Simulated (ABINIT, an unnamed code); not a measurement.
# CsH (Fm-3m): elastic constants by linear response

Aim: elastic and dielectric response of CsH (Fm-3m).

Calculated with ABINIT 10.8.3; DFT LDA, scalar-relativistic, plane waves, PseudoDojo norm-conserving pseudopotentials.

The database entry behind the starting cell differs from later determinations by our own check (0.1 to 0.3 % short, probably kX units), so it need not match the best structure at ambient conditions.

**1. Starting point**

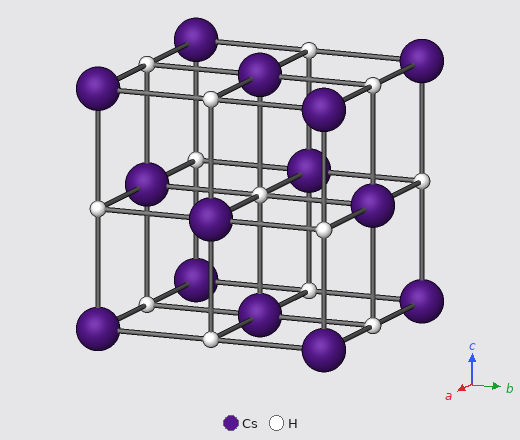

The starting structure, seen slightly off an axis (caesium purple, hydrogen white). This picture shows the conventional cell, with its axes. Some periodic images of atoms are drawn too.

Coordinates:

```cif
data_structure
_symmetry_space_group_name_H-M 'P 1'
_symmetry_Int_Tables_number 1
_cell_length_a 4.3094
_cell_length_b 4.3094
_cell_length_c 4.3094
_cell_angle_alpha 60.000
_cell_angle_beta 60.000
_cell_angle_gamma 60.000
_cell_volume 56.59
loop_
_atom_site_label
_atom_site_type_symbol
_atom_site_fract_x
_atom_site_fract_y
_atom_site_fract_z
_atom_site_occupancy
Cs1 Cs 0.00000 0.00000 0.00000 1
H2 H 0.50000 0.50000 0.50000 1
```

**2. Relaxation**

The harmonic expansion needs vanishing forces, and a free crystal bears no stress, so cell and atoms are brought to rest. Stress is more sensitive to the basis than forces are: the last 3 Ha under the cutoff are smoothed with ecutsm.

The starting cell comes from a relaxation made beforehand in the unnamed code (LDA, PseudoDojo NC).

relax.abi

```
# relaxation
ionmov 2
optcell 2
dilatmx 1.08
ntime 40
tolmxf 1.0d-05
tolvrs 1.0d-14
prtwf 0
prtden 0
chksymtnons 0

# basis, mesh and filling
ecut 39.0
ecutsm 3.0
ngkpt 6 6 6
nshiftk 1
shiftk 0.0 0.0 0.0
istwfk *1
occopt 1
nband 5
nstep 100
diemac 9.0
prtebands 0
prtgsr 0
useylm 1

# cell and atoms
acell 3*1.0 Angstrom
rprim 
    -3.04717251 0.0 3.04717251
    0.0 3.04717251 3.04717251
    -3.04717251 3.04717251 0.0
ntypat 2
znucl 55 1
natom 2
typat 1 2
xred 
    0.0 0.0 0.0
    0.5 0.5 0.5
pp_dirpath "./pseudo"
pseudos "Cs.upf, H.upf"
```

The run is started by

```bash
$ OMP_NUM_THREADS=1 mpirun -n 2 abinit relax.abi > relax.log
```

Numbers of over 12 decimals in the logs are rounded to 6 here.

relax.abo, the main output file:

```text
[banners, grids, parts of the stress and lines that vanish by symmetry left out]
- input  file    -> relax.abi
- output file    -> relax.abo
- root for input  files -> relaxi
[...]
Symmetries : space group Fm -3 m (#225); Bravais cF (face-center cubic)
[...]
mpw =        5642          nfft =      125000          nkpt =          16
[...]
== DATASET  1 ==================================================================
[...]
cutoff_energies: {ecut:  39.0, pawecutdg:  -1.0, }
[...]
ETOT  1  -24.000070516196    -2.400E+01 1.437E-02 3.137E+02
 ETOT  2  -24.027670959852    -2.760E-02 1.899E-05 4.468E+00
 ETOT  3  -24.028289286171    -6.183E-04 8.573E-06 3.354E-01
 ETOT  4  -24.028306815191    -1.753E-05 7.480E-07 6.946E-04
 ETOT  5  -24.028306894603    -7.941E-08 1.733E-08 8.572E-05
[...]
ETOT 11  -24.028306901974    -8.882E-14 7.858E-16 6.768E-13
 ETOT 12  -24.028306901974     2.167E-13 8.074E-17 6.473E-15
 At SCF step   12       vres2   =  6.47E-15 < tolvrs=  1.00E-14 =>converged.
[...]
sigma(1 1)= -6.37375357E-08  sigma(3 2)=  0.00000000E+00
  sigma(2 2)= -6.37375357E-08  sigma(3 1)=  0.00000000E+00
  sigma(3 3)= -6.37375357E-08  sigma(2 1)=  0.00000000E+00
[...]
convergence: {deltae:  2.167E-13, res2:  6.473E-15, residm:  8.074E-17, diffor: null, }
etotal    :  -2.40283069E+01
[...]
At Broyd/MD step   1, gradients are converged :
[...]
sigma(1 1)= -6.37375357E-08  sigma(3 2)=  0.00000000E+00
  sigma(2 2)= -6.37375357E-08  sigma(3 1)=  0.00000000E+00
  sigma(3 3)= -6.37375357E-08  sigma(2 1)=  0.00000000E+00
[...]
- sigma(1 1)= -1.87522304E-03  sigma(3 2)=  0.00000000E+00
- sigma(2 2)= -1.87522304E-03  sigma(3 1)=  0.00000000E+00
- sigma(3 3)= -1.87522304E-03  sigma(2 1)=  0.00000000E+00
[...]
fcart     -0.0000000000E+00 -0.0000000000E+00 -0.0000000000E+00
           strten     -6.3737535681E-08 -6.3737535681E-08 -6.3737535681E-08
================================================================================

[key lines of the parts left out:]
pressure_GPa:   1.8752E-03
Total energy (etotal) [Ha]= -2.40283069019742E+01
```

It took 19 s on 2 MPI ranks of Arm Neoverse N1, shared host.

Little changed from the start: no atom moved by 0.005 Å and no cell edge by 0.1 %.

This step gave:

```yaml
volume_per_atom: 28.29 Å³
pressure: 0.001875 GPa
```

**3. Self-consistent run for the response**

The response is built on these wavefunctions, so the potential is converged far more tightly than an energy would need. The mesh is shifted off Γ, since shifted meshes converge sums over the zone faster. ecutsm smooths the kinetic energy at the cutoff, which the strain response needs since the basis changes with the cell.

gs.abi

```
# ground state
tolvrs 1.0d-16
prtden 1
prtwf 1

# basis, mesh and filling
ecut 39.0
ecutsm 3.0
ngkpt 4 4 4
nshiftk 4
shiftk 
    0.5 0.5 0.5
    0.5 0.0 0.0
    0.0 0.5 0.0
    0.0 0.0 0.5
istwfk *1
occopt 1
nband 5
nstep 100
diemac 9.0
prtebands 0
prtgsr 0
useylm 1

# cell and atoms
acell 3*1.0 Angstrom
rprim 
    -3.047172512 0.0 3.047172512
    0.0 3.047172512 3.047172512
    -3.047172512 3.047172512 0.0
ntypat 2
znucl 55 1
natom 2
typat 1 2
xred 
    0.0 0.0 0.0
    0.5 0.5 0.5
pp_dirpath "./pseudo"
pseudos "Cs.upf, H.upf"
```

The run is started by

```bash
$ OMP_NUM_THREADS=1 mpirun -n 2 abinit gs.abi > gs.log
```

gs.abo, the main output file:

```text
[banners, grids, parts of the stress and lines that vanish by symmetry left out]
- input  file    -> gs.abi
- output file    -> gs.abo
- root for input  files -> gsi
[...]
Symmetries : space group Fm -3 m (#225); Bravais cF (face-center cubic)
[...]
mpw =        4468          nfft =      110592          nkpt =          10
[...]
== DATASET  1 ==================================================================
[...]
cutoff_energies: {ecut:  39.0, pawecutdg:  -1.0, }
[...]
ETOT  1  -23.998529411906    -2.400E+01 2.284E-02 2.767E+02
 ETOT  2  -24.027756014780    -2.923E-02 9.881E-06 3.747E+00
 ETOT  3  -24.028325533139    -5.695E-04 1.319E-05 2.776E-01
 ETOT  4  -24.028342388396    -1.686E-05 7.642E-07 5.784E-04
 ETOT  5  -24.028342472928    -8.453E-08 2.041E-08 8.181E-05
[...]
ETOT 13  -24.028342482994    -9.237E-14 1.013E-17 3.799E-16
 ETOT 14  -24.028342482993     1.215E-12 7.292E-19 5.308E-17
 At SCF step   14       vres2   =  5.31E-17 < tolvrs=  1.00E-16 =>converged.
[...]
sigma(1 1)=  4.83671284E-07  sigma(3 2)=  0.00000000E+00
  sigma(2 2)=  4.83671284E-07  sigma(3 1)=  0.00000000E+00
  sigma(3 3)=  4.83671284E-07  sigma(2 1)=  0.00000000E+00
[...]
convergence: {deltae:  1.215E-12, res2:  5.308E-17, residm:  7.292E-19, diffor: null, }
etotal    :  -2.40283425E+01
[...]
sigma(1 1)=  4.83671284E-07  sigma(3 2)=  0.00000000E+00
  sigma(2 2)=  4.83671284E-07  sigma(3 1)=  0.00000000E+00
  sigma(3 3)=  4.83671284E-07  sigma(2 1)=  0.00000000E+00
[...]
- sigma(1 1)=  1.42301005E-02  sigma(3 2)=  0.00000000E+00
- sigma(2 2)=  1.42301005E-02  sigma(3 1)=  0.00000000E+00
- sigma(3 3)=  1.42301005E-02  sigma(2 1)=  0.00000000E+00
[...]
fcart     -0.0000000000E+00 -0.0000000000E+00 -0.0000000000E+00
           strten      4.8367128361E-07  4.8367128361E-07  4.8367128361E-07
================================================================================

[key lines of the parts left out:]
pressure_GPa:  -1.4230E-02
```

The job ended after 12 s (2 MPI ranks; 24 s of CPU time).

This step gave:

```yaml
pressure: -0.01423 GPa
```

The cell stands at -0.014 GPa, close enough for phonons.

**4. Empty bands**

Empty bands on the ground state's density check that the gap assumed so far is there in this cell.

gap.abi

```
# empty bands on the ground state's density
iscf -2
getden_filepath "gso_DEN"
tolwfr 1.0d-12
nbdbuf 2
prtwf 0

# basis, mesh and filling
ecut 39.0
ecutsm 3.0
ngkpt 6 6 6
nshiftk 1
shiftk 0.0 0.0 0.0
istwfk *1
occopt 1
nband 9
nstep 100
diemac 9.0
prtebands 0
prtgsr 0
useylm 1

# cell and atoms
acell 3*1.0 Angstrom
rprim 
    -3.047172512 0.0 3.047172512
    0.0 3.047172512 3.047172512
    -3.047172512 3.047172512 0.0
ntypat 2
znucl 55 1
natom 2
typat 1 2
xred 
    0.0 0.0 0.0
    0.5 0.5 0.5
pp_dirpath "./pseudo"
pseudos "Cs.upf, H.upf"
```

The run is started by

```bash
$ OMP_NUM_THREADS=1 mpirun -n 2 abinit gap.abi > gap.log
```

gap.abo, the main output file:

```text
[banners, grids, parts of the stress and lines that vanish by symmetry left out]
- input  file    -> gap.abi
- output file    -> gap.abo
- root for input  files -> gapi
[...]
Symmetries : space group Fm -3 m (#225); Bravais cF (face-center cubic)
[...]
mpw =        4477          nfft =      110592          nkpt =          16
[...]
== DATASET  1 ==================================================================
[...]
cutoff_energies: {ecut:  39.0, pawecutdg:  -1.0, }
[...]
-outvars: echo values of variables after computation
            acell      1.8897261259E+00  1.8897261259E+00  1.8897261259E+00 Bohr
================================================================================
```

Elapsed: 16 s, on 2 MPI ranks; 32 s of CPU time.

Read from the output:

```
gap on the k-mesh : 1.753 eV
```

In this cell the gap on the mesh is 1.8 eV, direct, so fixed occupations hold.

**5. Zone-centre response**

The derivative of the wavefunctions by k comes first, since the response to a field is built on it; then the field and the displacements that symmetry doesn't supply are solved at q = 0. Strain perturbations add the elastic tensor; with an inversion centre the piezoelectric one vanishes.

It reads the wavefunctions written in step 3.

dfpt_gamma.abi

```
ndtset 2

# common to the responses
getwfk_filepath "gso_WFK"
kptopt 2
nqpt 1
qpt 0.0 0.0 0.0
asr 0
chneut 0

# d/dk
rfelfd1 2
rfdir1 1 1 1
iscf1 -3
tolwfr1 1.0d-20

# displacements, field, strain
rfphon2 1
rfatpol2 1 2
rfdir2 1 1 1
rfelfd2 3
getddk2 1
rfstrs2 3
tolvrs2 1.0d-10
prtwf2 0

# basis, mesh and filling
ecut 39.0
ecutsm 3.0
ngkpt 4 4 4
nshiftk 4
shiftk 
    0.5 0.5 0.5
    0.5 0.0 0.0
    0.0 0.5 0.0
    0.0 0.0 0.5
istwfk *1
occopt 1
nband 5
nstep 100
diemac 9.0
prtebands 0
prtgsr 0
useylm 1

# cell and atoms
acell 3*1.0 Angstrom
rprim 
    -3.047172512 0.0 3.047172512
    0.0 3.047172512 3.047172512
    -3.047172512 3.047172512 0.0
ntypat 2
znucl 55 1
natom 2
typat 1 2
xred 
    0.0 0.0 0.0
    0.5 0.5 0.5
pp_dirpath "./pseudo"
pseudos "Cs.upf, H.upf"
```

The run is started by

```bash
$ OMP_NUM_THREADS=1 mpirun -n 2 abinit dfpt_gamma.abi > dfpt_gamma.log
```

dfpt_gamma.abo, the main output file:

```text
[banners, grids, parts of the stress and lines that vanish by symmetry left out]
- input  file    -> dfpt_gamma.abi
- output file    -> dfpt_gamma.abo
- root for input  files -> dfpt_gammai
[...]
DATASET    1 : space group Fm -3 m (#225); Bravais cF (face-center cubic)
[...]
nfft =      110592          nkpt =         128
[...]
DATASET    2 : space group Fm -3 m (#225); Bravais cF (face-center cubic)
[...]
nfft =      110592          nkpt =         128
[...]
== DATASET  1 ==================================================================
[...]
cutoff_energies: {ecut:  39.0, pawecutdg:  -1.0, }
[...]
-  1.00000   1.00000  180309                  znucl, zion, pspdat
[...]
Perturbation : derivative vs k along direction   1
[...]
-ETOT  1  -10.129818541762     -1.013E+01 6.956E-01 0.000E+00
 ETOT  2  -10.135548364097     -5.730E-03 9.287E-03 0.000E+00
 ETOT  3  -10.135708305026     -1.599E-04 2.261E-04 0.000E+00
 ETOT  4  -10.135715727965     -7.423E-06 1.737E-05 0.000E+00
 ETOT  5  -10.135716160497     -4.325E-07 4.002E-07 0.000E+00
[...]
At SCF step   18   max residual=  9.97E-21 < tolwfr=  1.00E-20 =>converged.
[...]
Perturbation : derivative vs k along direction   2
[...]
-ETOT  1  -10.129818541625     -1.013E+01 6.956E-01 0.000E+00
[...]
At SCF step   18   max residual=  9.97E-21 < tolwfr=  1.00E-20 =>converged.
[...]
Perturbation : derivative vs k along direction   3
[...]
-ETOT  1  -10.129818541487     -1.013E+01 6.956E-01 0.000E+00
[...]
At SCF step   18   max residual=  9.97E-21 < tolwfr=  1.00E-20 =>converged.
[...]
1        1       1.9282484080   -0.0000000000
     1        2      -0.9641242040   -0.0000000000
     1        3      -0.9641242040    0.0000000000
     2        1      -0.9641242040   -0.0000000000
     2        2       1.9282484080   -0.0000000000
     2        3       0.9641242040   -0.0000000000
     3        1      -0.9641242040    0.0000000000
     3        2       0.9641242040   -0.0000000000
     3        3       1.9282484080   -0.0000000000
[...]
== DATASET  2 ==================================================================
[...]
cutoff_energies: {ecut:  39.0, pawecutdg:  -1.0, }
[...]
Perturbation : displacement of atom   1   along direction   1
[...]
-ETOT  1  0.803763     -6.194E+02 3.474E+00 5.955E+01
[...]
At SCF step   10       vres2   =  1.17E-12 < tolvrs=  1.00E-10 =>converged.
[...]
Perturbation : displacement of atom   2   along direction   1
[...]
-ETOT  1  0.776166     -6.276E+01 1.324E-01 1.616E+03
[...]
At SCF step   10       vres2   =  5.51E-11 < tolvrs=  1.00E-10 =>converged.
[...]
Perturbation : homogeneous electric field along direction   1
[...]
-ETOT  1  -62.508700919973     -6.251E+01 1.326E+00 2.416E+04
[...]
At SCF step   12       vres2   =  2.11E-12 < tolvrs=  1.00E-10 =>converged.
[...]
-ETOT  1   3.663240     -1.584E+01 1.062E+02 2.238E+04
[...]
At SCF step   11       vres2   =  4.74E-11 < tolvrs=  1.00E-10 =>converged.
[...]
-ETOT  1   3.663293     -1.584E+01 1.062E+02 2.238E+04
[...]
-ETOT  1   3.663207     -1.584E+01 1.062E+02 2.238E+04
[...]
-ETOT  1  0.574241     -8.464E+00 2.617E+00 3.325E+03
[...]
-ETOT  1  0.574628     -8.463E+00 2.617E+00 3.326E+03
[...]
At SCF step   10       vres2   =  1.09E-11 < tolvrs=  1.00E-10 =>converged.
[...]
-ETOT  1  0.574238     -8.464E+00 2.617E+00 3.325E+03
[...]
ETOT  9  6.16542610689844E-02 -7.067E-11 6.682E-12 1.126E-08
 ETOT 10  6.16542610626250E-02 -6.359E-12 5.582E-13 1.162E-11
 At SCF step   10       vres2   =  1.16E-11 < tolvrs=  1.00E-10 =>converged.
[...]
Dielectric tensor, in cartesian coordinates,
[...]
1    4   1    4         3.4916430216        -0.0000000000
   1    4   2    4         0.0000000000        -0.0000000000
   1    4   3    4         0.0000000000        -0.0000000000
   2    4   1    4         0.0000000000        -0.0000000000
   2    4   2    4         3.4916430216        -0.0000000000
   2    4   3    4        -0.0000000000        -0.0000000000
   3    4   1    4         0.0000000000        -0.0000000000
   3    4   2    4        -0.0000000000        -0.0000000000
   3    4   3    4         3.4916430216        -0.0000000000
  Effective charges, in cartesian coordinates,
[...]
1    1   1    4         1.1483428688         0.0000000000
   2    1   1    4        -0.0000000000         0.0000000000
   3    1   1    4         0.0000000000         0.0000000000
   1    2   1    4        -1.1272736304         0.0000000000
   2    2   1    4         0.0000000000         0.0000000000
[...]
Effective charges, in cartesian coordinates,
[...]
Rigid-atom elastic tensor , in cartesian coordinates,
[...]
Rigid-atom proper piezoelectric tensor, in cartesian coordinates,
[...]
2    4   2    6         0.0000000000         0.0000000000
   2    4   3    6         0.0000000000         0.0000000000
   3    4   1    5         0.0000000000         0.0000000000
   3    4   2    5         0.0000000000         0.0000000000
   3    4   3    5         0.0000000000         0.0000000000
   3    4   1    6         0.0000000000         0.0000000000
   3    4   2    6         0.0000000000         0.0000000000
   3    4   3    6         0.0000000000         0.0000000000
  Phonon wavevector (reduced coordinates) :  0.00000  0.00000  0.00000
 Phonon energies in Hartree :
[...]
Phonon frequencies in cm-1    :
- -8.649133E-02 -8.649082E-02 -8.648929E-02  4.541365E+02  4.541365E+02
-  4.541365E+02
  Phonon at Gamma, with non-analyticity in the
[...]
Phonon energies in Hartree :
[...]
Phonon frequencies in cm-1    :
- -8.649133E-02 -8.649082E-02  5.641371E-01  4.541365E+02  4.541365E+02
-  7.229699E+02
  Phonon at Gamma, with non-analyticity in the
[...]
Phonon energies in Hartree :
[...]
Phonon frequencies in cm-1    :
- -8.649133E-02 -8.648929E-02  5.641369E-01  4.541365E+02  4.541365E+02
-  7.229699E+02
  Phonon at Gamma, with non-analyticity in the
[...]
Phonon energies in Hartree :
[...]
Phonon frequencies in cm-1    :
- -8.649082E-02 -8.648929E-02  5.641368E-01  4.541365E+02  4.541365E+02
-  7.229699E+02
[...]
fcart2     0.0000000000E+00  0.0000000000E+00  0.0000000000E+00
           strten2     0.0000000000E+00  0.0000000000E+00  0.0000000000E+00
================================================================================
```

Run time: 11 min. Hardware: 2 MPI ranks; 22 min of CPU time.

Numbers from this step:

| Quantity | Value |
| --- | --- |
| miss of the charge sum rule | 0.02107 e |
| largest acoustic frequency at the zone centre before the sum rule | -0.09 cm⁻¹ |
| highest optical zone-centre mode (no LO-TO term) | 454.1 cm⁻¹ |
| lowest optical zone-centre mode | 454.1 cm⁻¹ |
| mean high-frequency dielectric constant | 3.492 |
| largest Born charge in size (third of the trace) | 1.148 e |

Born charge (rows field, columns displacement), before the sum rule (e), principal values of the symmetric part by kind of site:

```csv
atom,atoms with these values,low,middle,high,mean
Cs1,1,1.15,1.15,1.15,1.15
H2,1,-1.13,-1.13,-1.13,-1.13
```

In full for Cs1:

```
1.15 0.00 0.00
0.00 1.15 0.00
0.00 0.00 1.15
```

High-frequency dielectric tensor:

```
3.49 0.00 0.00
0.00 3.49 0.00
0.00 0.00 3.49
```

The acoustic modes at Γ come out as far as 0.1 cm⁻¹ from zero, where they should vanish, a small numerical error; the Born charges miss their sum rule by 0.021 e, which is fair.

[end of part 1 of 3]

[Host names and launcher messages were left out of these logs when they were recorded.]

[Logs are printed without paths, hosts, clocks, repeated set-up lines and the standing remarks that a program may print on its own settings, such as how far it seeks lower states.]

[Hosts, paths, dates, database ids (printed as entryN), source tags and the programs' standing remarks are cut or masked in the printed files.]
